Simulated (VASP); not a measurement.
# SnS2 (Berndtite-2T): what each functional gives, and what it costs, part 3 of 6

Wanted: bands and gap of SnS2 (Berndtite-2T) from one functional after another. LASPH is on for some levels and off for others; the table marks which. The start is a cell from a database of measured crystal structures.

VASP 6.6.1, plane waves and PAW; the level of theory is named at each step.

Still holding for the runs below: Spin-orbit coupling is off here; with elements this heavy it splits and shifts levels by tenths of an eV or more.

So far, least gap on mesh and path (eV): step 2 (bands, level LDA, k 4×4×3) 1.25; step 3 (bands, level PBEsol, k 4×4×3) 1.33; step 4 (bands, level PBE, k 4×4×3) 1.42; step 5 (bands, level TB-mBJ, k 4×4×3) 2.24; step 6 (bands, level BLYP, k 4×4×3) 1.42.

The database entry behind the starting cell differs from later determinations by our own check (c about 0.5 % short), so it need not match the best structure at ambient conditions.

**8. Bands with HSE06, k 4×4×3**

This step: HSE06; plane waves and PAW (Sn_d, S) (VASP 6.6.1).

HSE06 mixes in a quarter of exact exchange at short range, at far higher cost; in semiconductors this cures much of the gap error, while metals seldom gain.

File INCAR:

```
SYSTEM = SnS2
PREC = Accurate
ENCUT = 400
EDIFF = 1E-06
NELM = 100
ISMEAR = 0
SIGMA = 0.02
LREAL = .FALSE.
ALGO = Normal
LHFCALC = .TRUE.
AEXX = 0.25
GGA = PE
HFSCREEN = 0.2
LASPH = .TRUE.
NBANDS = 19
PRECFOCK = Fast
LORBIT = 11
LWAVE = .FALSE.
LCHARG = .FALSE.
KPAR = 4
```

File POSCAR:

```
SnS2
1.0
    3.6390000000      0.0000000000      0.0000000000
   -1.8195000000      3.1514664444      0.0000000000
    0.0000000000      0.0000000000      5.8680000000
Sn S
1 2
Direct
    0.0000000000      0.0000000000      0.0000000000
    0.3333333333      0.6666666667      0.2500000000
    0.6666666667      0.3333333333      0.7500000000
```

File KPOINTS:

```
Automatic mesh
0
Gamma
4 4 3
0 0 0
```

File KPOINTS_OPT:

```
Line mode
6
Line-mode
Reciprocal
  0.00000000   0.00000000   0.00000000 GAMMA
  0.50000000   0.00000000   0.00000000 M

  0.50000000   0.00000000   0.00000000 M
  0.33333333   0.33333333   0.00000000 K

  0.33333333   0.33333333   0.00000000 K
  0.00000000   0.00000000   0.00000000 GAMMA

  0.00000000   0.00000000   0.00000000 GAMMA
  0.00000000   0.00000000   0.50000000 A

  0.00000000   0.00000000   0.50000000 A
  0.50000000   0.00000000   0.50000000 L

  0.50000000   0.00000000   0.50000000 L
  0.33333333   0.33333333   0.50000000 H

  0.33333333   0.33333333   0.50000000 H
  0.00000000   0.00000000   0.50000000 A

  0.50000000   0.00000000   0.50000000 L
  0.50000000   0.00000000   0.00000000 M

  0.33333333   0.33333333   0.00000000 K
  0.33333333   0.33333333   0.50000000 H
```

The projector-augmented-wave data sets are Sn_d and S (PBE family, release 64).

The WAVECAR or CHGCAR of an earlier step is read.

Started as:

```bash
mpirun -np 4 vasp_std
```

Numbers of over 12 decimals in the logs are rounded to 6 here.

Log:

```text
[banner, memory and clock lines left out]
running    4 mpi-ranks, on    1 nodes
[...]
LDA part: xc-table for (Slater+PW92), standard interpolation
 found WAVECAR, reading the header
 POSCAR, INCAR and KPOINTS ok, starting setup
[...]
reading WAVECAR
 the WAVECAR file was read successfully
 initial charge from wavefunction
 entering main loop
       N       E                     dE             d eps       ncg     rms          rms(c)
DAV:   1    -0.161537380295E+02   -0.16154E+02   -0.50215E-01   379   0.605E+00    0.158E+00
DAV:   2    -0.161627481669E+02   -0.90101E-02   -0.41147E-02   371   0.123E+00    0.103E+00
DAV:   3    -0.161620120149E+02    0.73615E-03   -0.28969E-03   528   0.385E-01    0.656E-01
DAV:   4    -0.161617767627E+02    0.23525E-03   -0.36950E-04   422   0.145E-01    0.376E-01
DAV:   5    -0.161616919260E+02    0.84837E-04   -0.64492E-05   396   0.727E-02    0.213E-01
DAV:   6    -0.161616633570E+02    0.28569E-04   -0.26960E-05   384   0.430E-02    0.118E-01
[...]
DAV:   8    -0.161616528794E+02    0.25144E-05   -0.15115E-06   282   0.109E-02    0.411E-02
DAV:   9    -0.161616522847E+02    0.59467E-06   -0.67397E-07   201   0.784E-03
   1 F= -.16161652E+02 E0= -.16161652E+02  d E =-.850929E-33
 Start KPOINTS_OPT (optional k-point list driver)
k-point batch [1-9\54]
       N       E                     dE             ncg
DAV:   1     0.373046604255E+03   -0.42116E+04      351
DAV:   2    -0.156985262748E+04   -0.19429E+04      369
DAV:   3    -0.182749040170E+04   -0.25764E+03      399
DAV:   4    -0.184572277380E+04   -0.18232E+02      405
DAV:   5    -0.184616034141E+04   -0.43757E+00      499
DAV:   6    -0.184616650896E+04   -0.61675E-02      460
DAV:   7    -0.184616660040E+04   -0.91448E-04      521
DAV:   8    -0.184616660122E+04   -0.82086E-06      382
[...]
k-point batch [46-54\54]
       N       E                     dE             ncg
DAV:   1     0.139111194149E+03   -0.72610E+04      356
DAV:   2    -0.169234957163E+04   -0.18315E+04      375
DAV:   3    -0.190090044016E+04   -0.20855E+03      391
DAV:   4    -0.190990878944E+04   -0.90083E+01      443
DAV:   5    -0.191015444801E+04   -0.24566E+00      529
DAV:   6    -0.191015776887E+04   -0.33209E-02      484
DAV:   7    -0.191015781066E+04   -0.41789E-04      540
DAV:   8    -0.191015781104E+04   -0.38295E-06      369
```

Wall time 9.4 min (4 MPI ranks of AMD EPYC 7R43, shared host); peak memory 0.94 GiB; 38 min of CPU time.

OUTCAR, selected parts (step 8):

```text
 POSITION                                       TOTAL-FORCE (eV/Angst)
 -----------------------------------------------------------------------------------
      0.00000      0.00000      0.00000         0.000000     -0.000000      0.000000
     -0.00000      2.10098      1.46700         0.000000     -0.000000     -0.292877
      1.81950      1.05049      4.40100        -0.000000      0.000000      0.292877
 -----------------------------------------------------------------------------------
    total drift:                                0.000000      0.000001      0.000002

  FREE ENERGIE OF THE ION-ELECTRON SYSTEM (eV)
  ---------------------------------------------------
  free  energy   TOTEN  =       -16.1616522847 eV

  energy  without entropy=      -16.1616522847  energy(sigma->0) =      -16.16165228

[... 1 part as in an earlier step ...]

[... 2 further parts left out ...]
[key lines of the parts left out:]
E-fermi :   4.3159
```

The k-mesh is coarse for exact exchange; levels may shift by about 0.1 eV on a finer one.

Electronic bands along the path, in eV, zero at the valence-band top; v1 is the highest filled band, c1 the lowest empty one:

```tsv
point	v4	v3	v2	v1	c1	c2	c3	c4
Γ	-0.69	-0.36	-0.36	-0.02	2.99	4.65	6.59	6.59
M	-3.03	-2.79	-1.10	-0.28	2.59	5.53	6.94	7.32
K	-3.89	-3.51	-1.54	-1.54	2.97	8.27	8.27	9.06
Γ	-0.69	-0.36	-0.36	-0.02	2.99	4.65	6.59	6.59
A	-0.78	-0.78	-0.21	-0.21	4.20	4.74	6.30	6.30
L	-2.60	-1.99	-0.80	-0.67	2.39	5.73	6.64	7.40
H	-4.48	-3.91	-0.38	-0.38	4.15	6.47	6.47	8.38
A	-0.78	-0.78	-0.21	-0.21	4.20	4.74	6.30	6.30
jump to L	-2.60	-1.99	-0.80	-0.67	2.39	5.73	6.64	7.40
M	-3.03	-2.79	-1.10	-0.28	2.59	5.53	6.94	7.32
jump to K	-3.89	-3.51	-1.54	-1.54	2.97	8.27	8.27	9.05
H	-4.48	-3.91	-0.38	-0.38	4.15	6.47	6.47	8.38
```

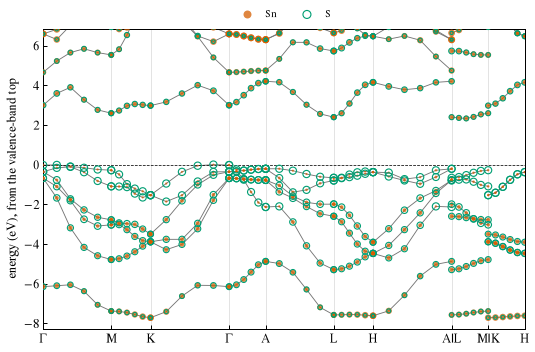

Electronic bands along the path; dots are coloured as in the legend, and their area grows with the weight.

The gap is 2.33 eV, indirect. Against LDA that is +1.08 eV; this run took 12 times the core time, on fewer points of the path.

**9. Bands with B3LYP, k 4×4×3**

This step: B3LYP; plane waves and PAW (Sn_d, S) (VASP 6.6.1).

B3LYP, with a fifth of exact exchange, was fitted to molecules.

Edit INCAR of step 8 so:

```diff
@@ -10,5 +10,7 @@
 LHFCALC = .TRUE.
-AEXX = 0.25
-GGA = PE
-HFSCREEN = 0.2
+AEXX = 0.2
+GGA = B3
+AGGAX = 0.72
+AGGAC = 0.81
+ALDAC = 0.19
 LASPH = .TRUE.
@@ -16,2 +18,3 @@
 PRECFOCK = Fast
+HFRCUT = -1
 LORBIT = 11
```

POSCAR is that of step 8.

KPOINTS is that of step 8.

KPOINTS_OPT is that of step 8.

Started as:

```bash
mpirun -np 4 vasp_std
```

Log:

```text
[banner, memory and clock lines left out]
running    4 mpi-ranks, on    1 nodes
[...]
[... a notice as in an earlier step ...]

 LDA part: xc-table for (Slater(with rela. corr.)+VWN3), standard interpolation
 found WAVECAR, reading the header
 POSCAR, INCAR and KPOINTS ok, starting setup
[...]
HFRCUT set to (new)   9.170207
 reading WAVECAR
 the WAVECAR file was read successfully
 initial charge from wavefunction
 entering main loop
       N       E                     dE             d eps       ncg     rms          rms(c)
DAV:   1    -0.150717769605E+02   -0.15072E+02   -0.38419E-01   379   0.436E+00    0.568E-01
DAV:   2    -0.150686219768E+02    0.31550E-02   -0.48119E-02   439   0.189E+00    0.586E-01
DAV:   3    -0.150659466394E+02    0.26753E-02   -0.12982E-02   430   0.790E-01    0.446E-01
DAV:   4    -0.150663904063E+02   -0.44377E-03   -0.28907E-03   384   0.294E-01    0.341E-01
DAV:   5    -0.150663696375E+02    0.20769E-04   -0.12977E-04   483   0.134E-01    0.227E-01
[...]
DAV:   7    -0.150663583452E+02   -0.17452E-05   -0.16319E-05   384   0.238E-02    0.859E-02
DAV:   8    -0.150663583997E+02   -0.54442E-07   -0.19643E-06   291   0.958E-03
   1 F= -.15066358E+02 E0= -.15066358E+02  d E =-.647924E-26
 Start KPOINTS_OPT (optional k-point list driver)
k-point batch [1-9\54]
       N       E                     dE             ncg
DAV:   1     0.424184425802E+03   -0.41605E+04      348
DAV:   2    -0.153386599922E+04   -0.19581E+04      377
DAV:   3    -0.178481876058E+04   -0.25095E+03      391
DAV:   4    -0.179987476337E+04   -0.15056E+02      416
DAV:   5    -0.180024431827E+04   -0.36955E+00      491
DAV:   6    -0.180024909851E+04   -0.47802E-02      476
DAV:   7    -0.180024916322E+04   -0.64709E-04      524
DAV:   8    -0.180024916371E+04   -0.48938E-06      377
[...]
k-point batch [46-54\54]
       N       E                     dE             ncg
DAV:   1     0.194192430637E+03   -0.72060E+04      348
DAV:   2    -0.164851087221E+04   -0.18427E+04      375
DAV:   3    -0.185418095473E+04   -0.20567E+03      391
DAV:   4    -0.186264159859E+04   -0.84606E+01      451
DAV:   5    -0.186286153295E+04   -0.21993E+00      497
DAV:   6    -0.186286536025E+04   -0.38273E-02      492
DAV:   7    -0.186286540992E+04   -0.49673E-04      532
DAV:   8    -0.186286541037E+04   -0.44153E-06      372
```

The job ended after 13 min (4 MPI ranks; peak memory 0.63 GiB).

From OUTCAR (step 9):

```text
 POSITION                                       TOTAL-FORCE (eV/Angst)
 -----------------------------------------------------------------------------------
      0.00000      0.00000      0.00000        -0.000000      0.000000      0.000000
     -0.00000      2.10098      1.46700         0.000000     -0.000000     -0.004010
      1.81950      1.05049      4.40100         0.000000      0.000000      0.004010
 -----------------------------------------------------------------------------------
    total drift:                               -0.000001     -0.000001      0.000005

  FREE ENERGIE OF THE ION-ELECTRON SYSTEM (eV)
  ---------------------------------------------------
  free  energy   TOTEN  =       -15.0663583997 eV

  energy  without entropy=      -15.0663583997  energy(sigma->0) =      -15.06635840

[... 2 parts as in an earlier step ...]

[... 1 further part left out ...]
[key lines of the parts left out:]
E-fermi :   4.3367
```

The k-mesh is coarse for unscreened exact exchange, which converges slowly with it.

Electronic bands along the path, in eV, zero at the valence-band top; v1 is the highest filled band, c1 the lowest empty one:

```tsv
point	v4	v3	v2	v1	c1	c2	c3	c4
Γ	-0.72	-0.37	-0.37	-0.02	3.24	5.15	6.95	6.95
M	-2.98	-2.75	-1.08	-0.29	2.97	5.97	7.49	7.66
K	-3.79	-3.45	-1.53	-1.53	3.28	8.63	8.63	9.46
Γ	-0.72	-0.37	-0.37	-0.02	3.24	5.15	6.95	6.95
A	-0.82	-0.82	-0.22	-0.22	4.48	5.23	6.65	6.65
L	-2.57	-1.93	-0.79	-0.68	2.74	6.18	7.04	8.01
H	-4.37	-3.86	-0.37	-0.37	4.43	6.86	6.86	8.69
A	-0.82	-0.82	-0.22	-0.22	4.48	5.23	6.65	6.65
jump to L	-2.57	-1.93	-0.79	-0.68	2.74	6.18	7.04	8.01
M	-2.98	-2.75	-1.08	-0.29	2.97	5.97	7.49	7.66
jump to K	-3.79	-3.45	-1.53	-1.53	3.28	8.63	8.63	9.46
H	-4.37	-3.86	-0.37	-0.37	4.43	6.86	6.86	8.69
```

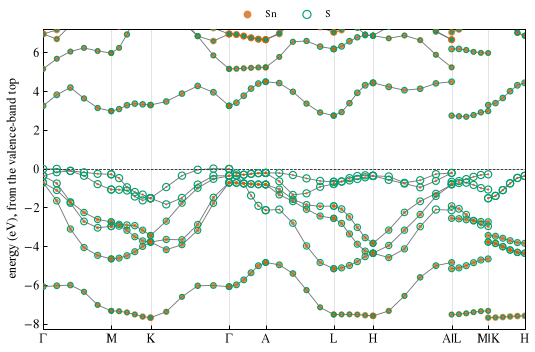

Electronic bands along the path; dots are coloured as in the legend, and their area grows with the weight.

The gap is 2.68 eV, indirect. Against LDA that is +1.43 eV; this run took 16 times the core time, on fewer points of the path.

**10. Bands with HSEsol, k 4×4×3**

This step: HSEsol; plane waves and PAW (Sn_d, S) (VASP 6.6.1).

HSEsol is the screened hybrid built on PBEsol.

Edit INCAR of step 9 so:

```diff
@@ -10,7 +10,5 @@
 LHFCALC = .TRUE.
-AEXX = 0.2
-GGA = B3
-AGGAX = 0.72
-AGGAC = 0.81
-ALDAC = 0.19
+AEXX = 0.25
+GGA = PS
+HFSCREEN = 0.2
 LASPH = .TRUE.
@@ -18,3 +16,2 @@
 PRECFOCK = Fast
-HFRCUT = -1
 LORBIT = 11
```

POSCAR is that of step 9.

KPOINTS is that of step 9.

KPOINTS_OPT is that of step 9.

Started as:

```bash
mpirun -np 4 vasp_std
```

Log:

```text
[banner, memory and clock lines left out]
running    4 mpi-ranks, on    1 nodes
[...]
[... a notice as in an earlier step ...]

 LDA part: xc-table for (Slater+PW92), standard interpolation
 found WAVECAR, reading the header
 POSCAR, INCAR and KPOINTS ok, starting setup
[...]
reading WAVECAR
 the WAVECAR file was read successfully
 initial charge from wavefunction
 entering main loop
       N       E                     dE             d eps       ncg     rms          rms(c)
DAV:   1    -0.168867038356E+02   -0.16887E+02   -0.43623E-01   359   0.422E+00    0.104E+00
DAV:   2    -0.168923667398E+02   -0.56629E-02   -0.27484E-02   388   0.106E+00    0.726E-01
DAV:   3    -0.168916300553E+02    0.73668E-03   -0.21024E-03   443   0.315E-01    0.424E-01
DAV:   4    -0.168913990088E+02    0.23105E-03   -0.37615E-04   411   0.130E-01    0.242E-01
DAV:   5    -0.168913326315E+02    0.66377E-04   -0.78448E-05   408   0.632E-02    0.142E-01
DAV:   6    -0.168913133577E+02    0.19274E-04   -0.19089E-05   416   0.310E-02    0.853E-02
[...]
DAV:   8    -0.168913065676E+02    0.14129E-05   -0.13760E-06   272   0.923E-03    0.316E-02
DAV:   9    -0.168913062024E+02    0.36516E-06   -0.61028E-07   210   0.627E-03
   1 F= -.16891306E+02 E0= -.16891306E+02  d E =-.380348E-15
 Start KPOINTS_OPT (optional k-point list driver)
k-point batch [1-9\54]
       N       E                     dE             ncg
DAV:   1     0.363860178819E+03   -0.42208E+04      348
DAV:   2    -0.157917863945E+04   -0.19430E+04      372
DAV:   3    -0.183713034147E+04   -0.25795E+03      399
DAV:   4    -0.185542909679E+04   -0.18299E+02      408
DAV:   5    -0.185587878278E+04   -0.44969E+00      499
DAV:   6    -0.185588542617E+04   -0.66434E-02      468
DAV:   7    -0.185588551867E+04   -0.92501E-04      513
DAV:   8    -0.185588551950E+04   -0.82906E-06      374
[...]
k-point batch [46-54\54]
       N       E                     dE             ncg
DAV:   1     0.123370910440E+03   -0.72768E+04      356
DAV:   2    -0.170264881081E+04   -0.18260E+04      375
DAV:   3    -0.191137534301E+04   -0.20873E+03      399
DAV:   4    -0.192031756954E+04   -0.89422E+01      443
DAV:   5    -0.192055921505E+04   -0.24165E+00      505
DAV:   6    -0.192056369591E+04   -0.44809E-02      500
DAV:   7    -0.192056375371E+04   -0.57798E-04      529
DAV:   8    -0.192056375418E+04   -0.46982E-06      401
```

The job ended after 11 min (4 MPI ranks; peak memory 0.96 GiB; 43 min of CPU time).

From OUTCAR (step 10):

```text
 POSITION                                       TOTAL-FORCE (eV/Angst)
 -----------------------------------------------------------------------------------
      0.00000      0.00000      0.00000        -0.000000      0.000000      0.000000
     -0.00000      2.10098      1.46700         0.000000     -0.000000     -0.377332
      1.81950      1.05049      4.40100        -0.000000      0.000000      0.377332
 -----------------------------------------------------------------------------------
    total drift:                                0.000000      0.000002      0.000001

  FREE ENERGIE OF THE ION-ELECTRON SYSTEM (eV)
  ---------------------------------------------------
  free  energy   TOTEN  =       -16.8913062024 eV

  energy  without entropy=      -16.8913062024  energy(sigma->0) =      -16.89130620

[... 2 parts as in an earlier step ...]

[... 1 further part left out ...]
[key lines of the parts left out:]
E-fermi :   4.2090
```

The electronic bands at the labelled points (eV, zero at the valence-band top; v1 is the highest filled band, c1 the lowest empty one):

```tsv
point	v4	v3	v2	v1	c1	c2	c3	c4
Γ	-0.70	-0.36	-0.36	-0.02	2.87	4.54	6.51	6.51
M	-3.07	-2.82	-1.13	-0.28	2.51	5.42	6.83	7.24
K	-3.93	-3.55	-1.57	-1.57	2.88	8.21	8.21	8.95
Γ	-0.70	-0.36	-0.36	-0.02	2.87	4.54	6.51	6.51
A	-0.79	-0.79	-0.21	-0.21	4.12	4.62	6.21	6.21
L	-2.63	-2.01	-0.82	-0.68	2.30	5.61	6.53	7.32
H	-4.53	-3.96	-0.38	-0.38	4.09	6.37	6.37	8.28
A	-0.79	-0.79	-0.21	-0.21	4.12	4.62	6.21	6.21
jump to L	-2.63	-2.01	-0.82	-0.68	2.30	5.61	6.53	7.32
M	-3.07	-2.82	-1.13	-0.28	2.51	5.42	6.83	7.24
jump to K	-3.93	-3.55	-1.57	-1.57	2.88	8.21	8.21	8.94
H	-4.53	-3.96	-0.38	-0.38	4.09	6.37	6.37	8.28
```

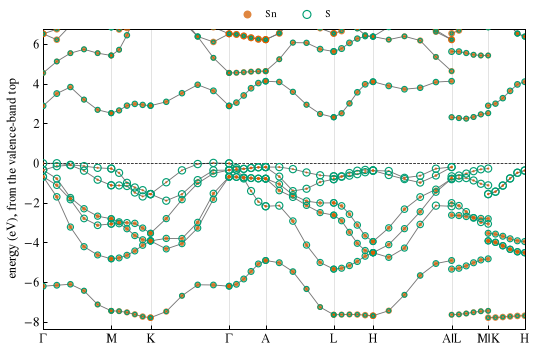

Electronic bands along the path; dots are coloured as in the legend, and their area grows with the weight.

The gap is 2.23 eV, indirect. Against LDA that is +0.98 eV; this run took 14 times the core time, on fewer points of the path.

**11. Bands with PBE0, k 4×4×3**

This step: PBE0; plane waves and PAW (Sn_d, S) (VASP 6.6.1).

PBE0 keeps a quarter of exact exchange at all ranges; it tends to overshoot small gaps.

Edit INCAR of step 10 so:

```diff
@@ -11,4 +11,3 @@
 AEXX = 0.25
-GGA = PS
-HFSCREEN = 0.2
+GGA = PE
 LASPH = .TRUE.
@@ -16,2 +15,3 @@
 PRECFOCK = Fast
+HFRCUT = -1
 LORBIT = 11
```

POSCAR is that of step 10.

KPOINTS is that of step 10.

KPOINTS_OPT is that of step 10.

Started as:

```bash
mpirun -np 4 vasp_std
```

Log:

```text
[banner, memory and clock lines left out]
running    4 mpi-ranks, on    1 nodes
[...]
LDA part: xc-table for (Slater+PW92), standard interpolation
 found WAVECAR, reading the header
 POSCAR, INCAR and KPOINTS ok, starting setup
[...]
HFRCUT set to (new)   9.170207
 reading WAVECAR
 the WAVECAR file was read successfully
 initial charge from wavefunction
 entering main loop
       N       E                     dE             d eps       ncg     rms          rms(c)
DAV:   1    -0.176553015160E+02   -0.17655E+02   -0.50771E-01   379   0.583E+00    0.154E+00
DAV:   2    -0.176680298102E+02   -0.12728E-01   -0.46558E-02   374   0.131E+00    0.103E+00
DAV:   3    -0.176672231445E+02    0.80667E-03   -0.36546E-03   528   0.445E-01    0.656E-01
DAV:   4    -0.176669488964E+02    0.27425E-03   -0.59024E-04   413   0.169E-01    0.379E-01
DAV:   5    -0.176668577196E+02    0.91177E-04   -0.98770E-05   391   0.826E-02    0.215E-01
DAV:   6    -0.176668223402E+02    0.35379E-04   -0.32886E-05   400   0.492E-02    0.119E-01
[...]
DAV:   8    -0.176668095660E+02    0.29126E-05   -0.22838E-06   339   0.119E-02    0.411E-02
DAV:   9    -0.176668085873E+02    0.97872E-06   -0.54656E-07   198   0.704E-03
   1 F= -.17666809E+02 E0= -.17666809E+02  d E =-.602432E-16
 Start KPOINTS_OPT (optional k-point list driver)
k-point batch [1-9\54]
       N       E                     dE             ncg
DAV:   1     0.336364807936E+03   -0.42483E+04      351
DAV:   2    -0.165733352142E+04   -0.19937E+04      369
DAV:   3    -0.192133275630E+04   -0.26400E+03      399
DAV:   4    -0.193895115164E+04   -0.17618E+02      405
DAV:   5    -0.193936407537E+04   -0.41292E+00      491
DAV:   6    -0.193937052578E+04   -0.64504E-02      468
DAV:   7    -0.193937061421E+04   -0.88429E-04      521
DAV:   8    -0.193937061505E+04   -0.83550E-06      382
[...]
k-point batch [46-54\54]
       N       E                     dE             ncg
DAV:   1     0.905140791802E+02   -0.73096E+04      356
DAV:   2    -0.177894099048E+04   -0.18695E+04      359
DAV:   3    -0.199491906411E+04   -0.21598E+03      394
DAV:   4    -0.200432645697E+04   -0.94074E+01      443
DAV:   5    -0.200458032789E+04   -0.25387E+00      513
DAV:   6    -0.200458443572E+04   -0.41078E-02      484
DAV:   7    -0.200458449035E+04   -0.54628E-04      532
DAV:   8    -0.200458449084E+04   -0.49414E-06      393
```

The job ended after 9.4 min (4 MPI ranks; peak memory 0.61 GiB).

OUTCAR, selected parts (step 11):

```text
 POSITION                                       TOTAL-FORCE (eV/Angst)
 -----------------------------------------------------------------------------------
      0.00000      0.00000      0.00000        -0.000000     -0.000000     -0.000000
     -0.00000      2.10098      1.46700         0.000000     -0.000000     -0.307421
      1.81950      1.05049      4.40100        -0.000000      0.000000      0.307421
 -----------------------------------------------------------------------------------
    total drift:                               -0.000002     -0.000002      0.000001

  FREE ENERGIE OF THE ION-ELECTRON SYSTEM (eV)
  ---------------------------------------------------
  free  energy   TOTEN  =       -17.6668085873 eV

  energy  without entropy=      -17.6668085873  energy(sigma->0) =      -17.66680859

[... 2 parts as in an earlier step ...]

[... 1 further part left out ...]
[key lines of the parts left out:]
E-fermi :   3.9123
```

Electronic bands along the path, in eV, zero at the valence-band top; v1 is the highest filled band, c1 the lowest empty one:

```tsv
point	v4	v3	v2	v1	c1	c2	c3	c4
Γ	-0.72	-0.39	-0.39	-0.02	3.68	5.37	7.31	7.31
M	-3.08	-2.83	-1.11	-0.30	3.29	6.24	7.64	8.02
K	-3.96	-3.55	-1.58	-1.58	3.66	9.00	9.00	9.78
Γ	-0.72	-0.39	-0.39	-0.02	3.68	5.37	7.31	7.31
A	-0.82	-0.82	-0.24	-0.24	4.93	5.46	7.00	7.00
L	-2.65	-2.01	-0.81	-0.69	3.08	6.43	7.34	8.11
H	-4.54	-3.97	-0.39	-0.39	4.87	7.16	7.16	9.10
A	-0.82	-0.82	-0.24	-0.24	4.93	5.46	7.00	7.00
jump to L	-2.65	-2.01	-0.81	-0.69	3.08	6.43	7.34	8.11
M	-3.08	-2.83	-1.11	-0.30	3.29	6.24	7.64	8.02
jump to K	-3.96	-3.55	-1.58	-1.58	3.66	9.00	9.00	9.78
H	-4.54	-3.97	-0.39	-0.39	4.87	7.16	7.16	9.10
```

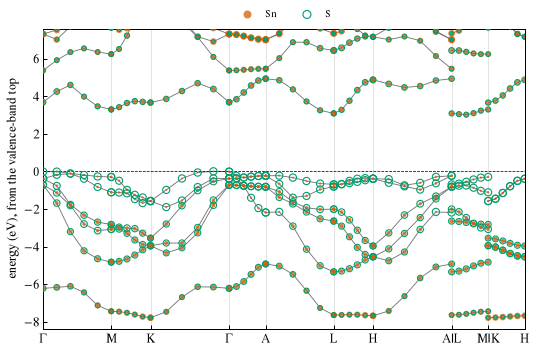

Electronic bands along the path; dots are coloured as in the legend, and their area grows with the weight.

The gap is 3.01 eV, indirect. Against LDA that is +1.77 eV; this run took 12 times the core time, on fewer points of the path.

(Part 3 of 6 ends here.)

[Lines on the potential files, build, host, timing and source positions are cut from VASP's logs without a mark.]

[Logs are printed without paths, hosts, clocks, repeated set-up lines and the standing remarks that a program may print on its own settings, such as how far it seeks lower states.]

[Hosts, paths, dates, database ids (printed as entryN), source tags and the programs' standing remarks are cut or masked in the printed files.]

[A measured line is paired with the nearest computed mode of its activity, which favours agreement.]

[In band tables of VASP the shares of atoms and orbitals are scaled to a sum of 1 inside the atoms' spheres.]
